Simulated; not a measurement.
**Run report: TiB, single-point calculation**

TiB (I-4m2, 2 atoms in the cell), computed with DFT r2SCAN, scalar-relativistic, plane waves, PAW, no spin polarisation.

The structure derives from an entry of the Crystallography Open Database. It belongs to a series of runs on one base structure; here: strain +0.015 along x and y, -0.015 along z, atoms carried along.

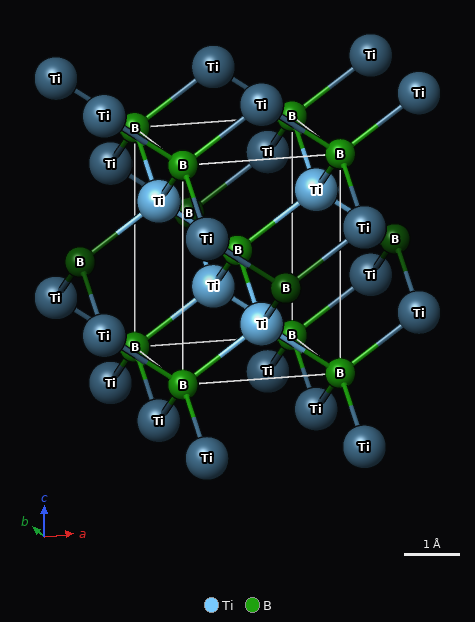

The structure as given in the input (ball-and-stick view of the cell 2 times as large as that of the calculation, set on its symmetry axes, seen slightly off an axis; neighbours outside the cell are drawn fainter). An atom can appear more than once, as a periodic image.

**Input file**
```yaml
crystal:
  lattice:
    - [0.0, 2.132515, 2.069485]
    - [2.132515, 0.0, 2.069485]
    - [2.132515, 2.132515, 0.0]
  atoms:
    - { symbol: Ti, position: [0.75, 0.75, 0.75] }
    - { symbol: B, position: [0.0, 0.0, 0.0] }
basis:
  ecutwfc: 500
kpoints:
  mp_grid: { grid: [20, 20, 20] }
hamiltonian:
  xc: r2scan
scf:
  occupations: { method: gaussian, width: 0.15 }
output:
  forces: true
  stress: true
  eigenvalues: true
  write_density: true
  write_potential: true
  elf: true
  volumetric_format: npy
```

Hardware: 1 thread of Arm Neoverse V1, 24 GiB of memory available, shared host.

Command:
```bash
dft run input.yaml --threads 1 --pin off --max-ram 2560MiB --backend cpu --events-out ev --progress --plain --runs-dir out
```

**Output**
```
Engine: dft, aarch64-unknown-linux-gnu
Pseudopotentials: kind: paw
Pseudopotential: Ti, paw, valence charge 12, recommended cutoff 500 eV (meta_gga), Ti.paw
Pseudopotential: B, paw, valence charge 3, recommended cutoff 500 eV (meta_gga), B.paw
Functional definition: r2SCAN
  parameter k0 = 0.174
  parameter k1 = 0.065
  parameter a1 = 4.9479
  exchange = r2scan_x(k0 = k0, k1 = k1, a1 = a1)
  correlation = r2scan_c
Crystal: 2 atoms, lattice volume = 18.822 Å³
Basis set: ecut = 500 eV, 499 PW (Γ), exchange–correlation on 96×96×96 points (64 copies of the dense FFT grid, shifted against one another)
Bands: 12, of which v1, the nominal top of the filled ones, is band 8 counted from 1 (7 counted from 0)
Symmetry: 8 space group operations
Space group: I-4m2 (ITA 119), of the structure as read, at distance tolerance 2.7e-5 Å
k-points: 641 of 8000 (time reversal used)
Non-local potential: Ti, projectors of the file, l = 0: 3, l = 1: 2, l = 2: 3, l = 3: 1
Non-local potential: B, projectors of the file, l = 0: 2, l = 1: 2, l = 2: 1
PAW form: soft (Blöchl's): semilocal exchange-correlation on the pseudo side does not see the compensation charge
PAW frozen core: Ti, regenerated for the run's functional (the file was generated under x = pbe(κ = 0.804, μ = 0.2195149727645171), c = pbe(β = 0.06672455060314922))
PAW frozen core: B, regenerated for the run's functional (the file was generated under x = pbe(κ = 0.804, μ = 0.2195149727645171), c = pbe(β = 0.06672455060314922))
PAW one-centre angular grid: Ti, 590 points (default); XC on 160 Gauss nodes
PAW one-centre angular grid: B, 302 points (default); XC on 160 Gauss nodes
Initial density: superposition of atomic densities (neutral atoms: chi_scale 0, normalization atom), corrected by the library's trained network
Initial wavefunctions: pseudopotential atomic-orbital guess
Functional: x = r2scan, c = r2scan; τ floored in thin density (d = 2e-4 eV/Å³)
SCF iter   1: F=—  HF=-2656.559910 eV  |F-HF|=—  |Δ(HF+E_count)|=         —  Δρ=9.26e-3  dr2=5.86e-3  dr2_τ=2.47e-1  ethr=1.77e-3  ⟨swp⟩=5.0  Hψ=39335  notcnv=0
preconditioner: auto → none  [metal: Δε(μ)=0.002 eV  Ē_g=8.476 eV  σ=0.150 eV  W_gap=0.01  n_scr=8 (ndim 8)  ℏωp=22.6 eV  f_vac=0.000  D(μ)=0.79/eV (n_scr^D=8)  sad-step TF]
SCF iter   2: F=—  HF=-2656.663563 eV  |F-HF|=—  |Δ(HF+E_count)|=   1.04e-1  Δρ=6.12e-3  dr2=3.75e-3  dr2_τ=3.23e-4  ethr=3.91e-5  ⟨swp⟩=2.0  Hψ=20351  notcnv=0  defer=161
SCF iter   3: F=—  HF=-2656.665685 eV  |F-HF|=—  |Δ(HF+E_count)|=   2.12e-3  Δρ=1.68e-3  dr2=2.57e-4  dr2_τ=1.78e-5  ethr=2.50e-5  ⟨swp⟩=2.1  Hψ=9441  notcnv=0  defer=161
SCF iter   4: F=—  HF=-2656.666058 eV  |F-HF|=—  |Δ(HF+E_count)|=   3.74e-4  Δρ=2.05e-4  dr2=5.33e-6  dr2_τ=3.29e-7  ethr=1.72e-6  ⟨swp⟩=2.4  Hψ=10799  notcnv=0  defer=161
SCF iter   5: F=—  HF=-2656.666074 eV  |F-HF|=—  |Δ(HF+E_count)|=   1.54e-5  Δρ=1.85e-4  dr2=6.89e-6  dr2_τ=3.91e-7  ethr=3.56e-8  ⟨swp⟩=2.1  Hψ=12546  notcnv=0  defer=161
SCF iter   6: F=—  HF=-2656.666073 eV  |F-HF|=—  |Δ(HF+E_count)|=   9.99e-7  Δρ=4.84e-5  dr2=4.10e-7  dr2_τ=2.06e-8  ethr=3.56e-8  ⟨swp⟩=3.0  Hψ=12708  notcnv=0  defer=161
SCF iter   7: F=-2656.666073 eV  HF=-2656.666073 eV  |F-HF|=3.32e-9  |Δ(HF+E_count)|=   1.37e-7  Δρ=7.82e-6  dr2=1.16e-8  dr2_τ=3.86e-10  ethr=6.67e-10  ⟨swp⟩=10.0  Hψ=50000  notcnv=0
SCF 1 converged in 7 iterations: F = -2656.666073 eV  dr2 = 1.16e-8
  greatest PAW one-centre occupation: 1.002 electrons in one spin orbital (limit 2), on the Ti atom at site 0 (counted from 0), in its partial waves of l = 1
SCF converged after 7 iterations
Free energy (F): -2656.666073 eV
Harris-Foulkes:  -2656.666073 eV  (|F-HF|=3.32e-9)
Internal energy: -2656.657203 eV  (E = F + TS)
E sigma→0 (E₀):  -2656.661638 eV
Entropy (-TS):   -0.008870 eV (-4.435 meV/atom)
Fermi energy:    15.049199 eV
--- Per-component energies (eV) ---
  E_band       = -105.037202
  E_kinetic    = 342.853426
  E_local      = -805.759608  (includes V_loc(G=0)·N_el)
  E_nonlocal   = 25.913871
  E_hartree    = 346.122863
  E_xc         = -129.484826
  E_vxc        = -182.091474  (∫ρ·V_xc dr)
  E_paw        = -1141.416258  (= ΣΔE_a)
  E_vpaw       = -189.926580  (= ΣTr[D̂ρ^β])
  E_aug_tail   = 0.000103  (compensation charges beyond the density's cutoff)
  E_vtau       = 11.729681  (kinetic-family band-sum trace: ∫τ·v_τ [+ j·A + Jᵃ·Aᵃ] dr)
  E_ewald      = -1294.614875
  E_core_change = -0.271899  (= ΣΔE_core)
  E_smearing   = -0.008870  (= −TS)
  E_closure    = 0.000000  (closes the sum)
  Σ components = -2656.666073   (vs F -2656.666073, Δ=0.00e0)
--- Forces (eV/Å), atoms counted from 1 ---
  atom   1  Ti     0.00000000     0.00000000     0.00000000
  atom   2  B     -0.00000000    -0.00000000    -0.00000000
  max |Σ_I F_I| component: 5.55e-16 eV/Å
--- Stress (GPa, compression-positive) ---
      117.104906       0.000000      -0.000000
       -0.000000     117.104906       0.000000
       -0.000000       0.000000     109.572281
  P = ⅓ Tr σ = 114.5940 GPa (1145.940 kbar)
--- Band table (eV; the first three rows and the last of 641) ---
  k-point 0: bands = ["-42.0581", "-17.1589", "-17.1589", "-17.1331", "5.5463", "12.9723", "12.9723", "13.0806", "18.4495", "18.7982", "27.8225", "28.1480"]
  k-point 1: bands = ["-42.0552", "-17.1751", "-17.1622", "-17.1398", "5.6186", "12.9557", "13.0039", "13.0988", "18.4208", "18.7631", "27.8537", "28.1172"]
  k-point 2: bands = ["-42.0469", "-17.2307", "-17.1717", "-17.1503", "5.8313", "12.8767", "13.0930", "13.1843", "18.3495", "18.6720", "27.5441", "28.2252"]
  k-point 640: bands = ["-41.8925", "-17.8558", "-17.4897", "-17.4897", "10.2192", "10.2479", "16.4944", "16.8077", "16.8077", "20.1469", "21.3633", "21.3633"]
```

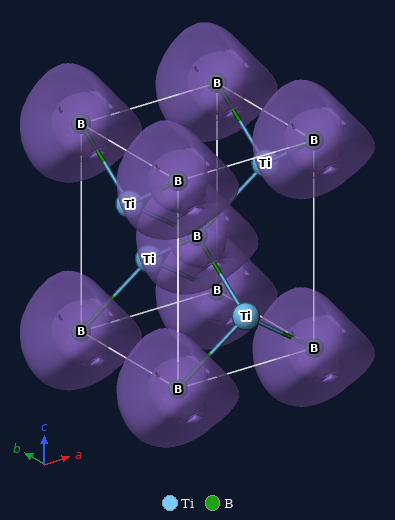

Isosurface of the ELF at 0.6 (purple), seen at an oblique angle. Only the valence region is drawn (cores and ρ < 0.01 e/Å³ removed). Sticks mark near contacts. The outline is the cell set on symmetry axes. Values along the shortest contacts: Ti–B (1.83 Å): the ELF peaks at about 0.60 in the valence shell of B, 0.6 Å from its nucleus, and drops to about 0.35 between the two atoms. The fields are those of the smooth PAW valence density.

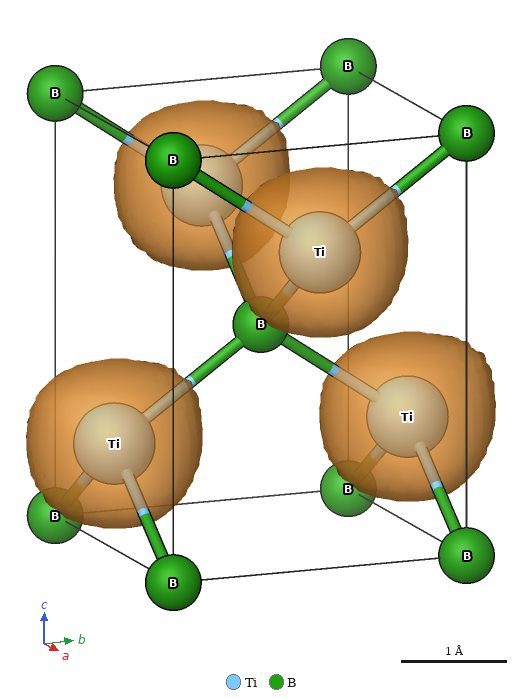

Isosurface of the valence pseudo-density at 1 e/Å³ (orange), seen slightly off an axis. Sticks mark near contacts. The outline is the cell set on symmetry axes. At this value the density breaks into separate islands; it holds about 55 % of the electrons treated as valence (semicore included). It is pinched off along the Ti–B (1.83 Å) contacts. On the grid the lowest density along these lines, outside the cores, is 0.86 e/Å³ (Ti–B, 1.83 Å).

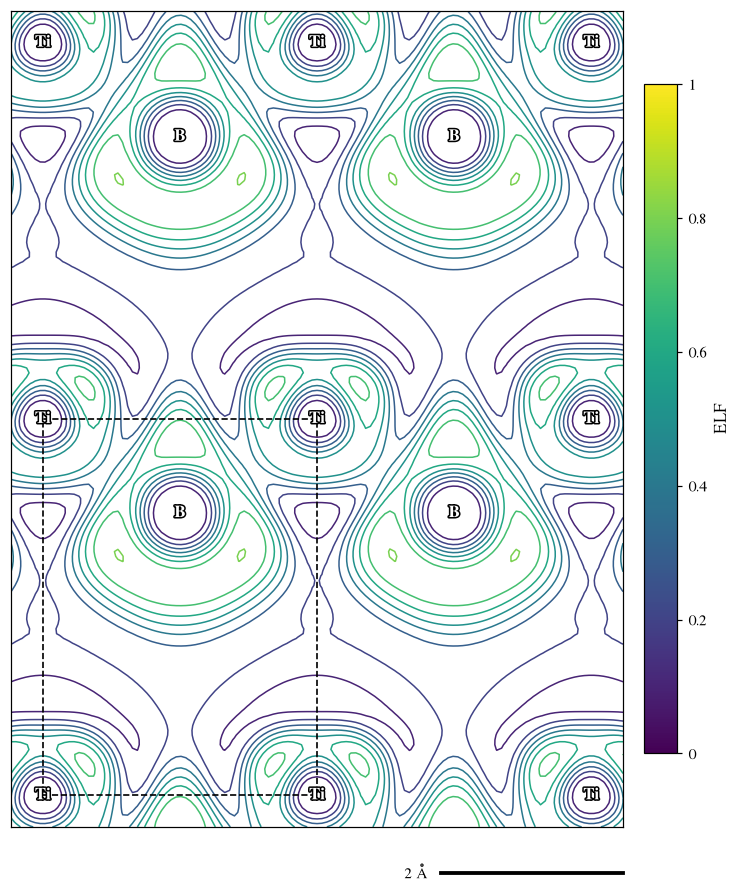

Electron localisation function on the (010) plane of the conventional cell. The section cuts through Ti and B sites. Ti–B (1.83 Å): the ELF peaks at about 0.60 in the valence shell of B, 0.6 Å from its nucleus, and drops to about 0.35 between the two atoms. The strong features right at Ti lie inside the PAW spheres (semicore, d or f shells) and say nothing about bonding.

**Results in brief**

```tsv
quantity	value
outcome	converged
space group (tolerance 0.01 Å)	I-4m2 (119)
electrons treated	15
free energy	−2656.6661 eV
Fermi energy	15.049 eV
gap on the k-point mesh	none (metallic)
pressure	114.59 GPa
largest force (length of the vector)	under 0.001 eV/Å
wall time	38 s
peak memory	0.55 GiB
```

**Notes**

The cell is under a pressure of 115 GPa at this level, so it is not at its equilibrium volume.
